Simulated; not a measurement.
# NaCl (Fm-3m): dielectric-dependent hybrid calculation from a Python script

The task is a dielectric-dependent hybrid calculation, for NaCl (Fm-3m).

Program: the Python package of the program. The levels of theory stand in the script. These are calculated values, not measurements.

## Step 1: The structure

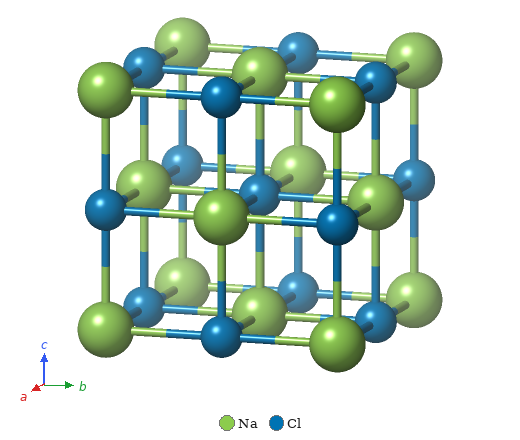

The starting structure, viewed slightly off an axis; sodium green, chlorine blue. The cell is the conventional one. Atoms on cell faces are repeated.

No structure file is read: the coordinates are typed or built in the script.

## Step 2: The code

The input, ddh_nacl.py:

```python
"""Dielectric-dependent hybrid for NaCl."""

import warnings

import dft as az
import numpy as np

CUTOFF = 550
KMESH = (4, 4, 4)
SMEARING = "fixed"


def count_gap(report):
    # lowest empty less highest filled band, counting bands; zero where they overlap
    return max(report.get("gap_by_band_count_ev") or 0.0, 0.0)

warnings.simplefilter("ignore", az.DeckWarning)

xtal = (
    az.Lattice.of((0.0, 2.81, 2.81), (2.81, 0.0, 2.81), (2.81, 2.81, 0.0))
    .atom("Na", (0.0, 0.0, 0.0))
    .atom("Cl", (0.5, 0.5, 0.5))
)

job = xtal.calculation().basis(CUTOFF).kpoints(*KMESH, center="gamma").occupations(SMEARING).band_table()
semilocal = job.functional("pbe").run(threads=1).report
hybrid = job.functional(exchange="pbe", correlation="pbe", exact_fraction="inverse_dielectric").run(threads=1).report
alpha = hybrid["hybrid"]["exact_exchange_fraction"]
print(f"fraction of exact exchange {alpha:.4f}, so eps_inf = {1 / alpha:.2f} on this mesh")
print(f"gap by band count: {count_gap(semilocal):.3f} eV semilocal, {count_gap(hybrid):.3f} eV hybrid")
```

## Step 3: The input behind the calls

The engine receives this input (first run):

```yaml
crystal:
  lattice:
    - [0.0, 2.81, 2.81]
    - [2.81, 0.0, 2.81]
    - [2.81, 2.81, 0.0]
  atoms:
    - { symbol: Na, position: [0.0, 0.0, 0.0] }
    - { symbol: Cl, position: [0.5, 0.5, 0.5] }
basis:
  ecutwfc: 550.0
kpoints:
  mp_grid:
    grid: [4, 4, 4]
    shift: [0.0, 0.0, 0.0]
hamiltonian:
  xc: pbe
scf:
  occupations:
    method: fixed
output:
  eigenvalues: true
```

## Step 4: The run

Launch:

```sh
python ddh_nacl.py
```

The log of the run:

```text
fraction of exact exchange 0.3979, so eps_inf = 2.51 on this mesh
gap by band count: 5.148 eV semilocal, 8.523 eV hybrid
```

Run time: 18 s. Hardware: 1 thread of Arm Neoverse V1, shared host; peak memory 0.8 GiB.

## Step 5: Inputs of later runs

The engine's inputs for the other runs:

Run 2, against run 1:

```diff
@@ -16 +16,5 @@
-  xc: pbe
+  xc:
+    exchange: pbe
+    correlation: pbe
+    exx:
+      coeff: inverse_dielectric
```

## Step 6: The runs side by side

The 2 runs, in the order started:

```tsv
run	functional	hamiltonian.xc.exchange	hamiltonian.xc.correlation	energy (eV/atom)	gap on the mesh (eV)	SCF cycles	CPU time (s)
1	pbe	not set	not set	-1284.7741	5.15	8	0.49
2	not set	pbe	pbe	-1285.8260	8.52	11	16
```

Totals hang on functional and potentials, so only runs at one level compare.

## Step 7: Results

```
       quantity                                                          value
  runs compared                                                              2
gap on the mesh  5.15 (pbe) to 8.52 eV (the functional composed in the script)
```

**Reading.** The fraction is 0.3979, one over a dielectric constant of 2.51 on this mesh. It opens the gap from 5.148 to 8.523 eV, by 3.38 eV. Reading the output:
- The k-point mesh is coarse, so energy and stress aren't converged.
- The structure is a deposited one; the phase is the one named, whichever is stable at ambient conditions.
- Gaps and levels are Kohn-Sham values on a finite set of k-points.
- The dielectric constant and the gaps are those of a coarse mesh.
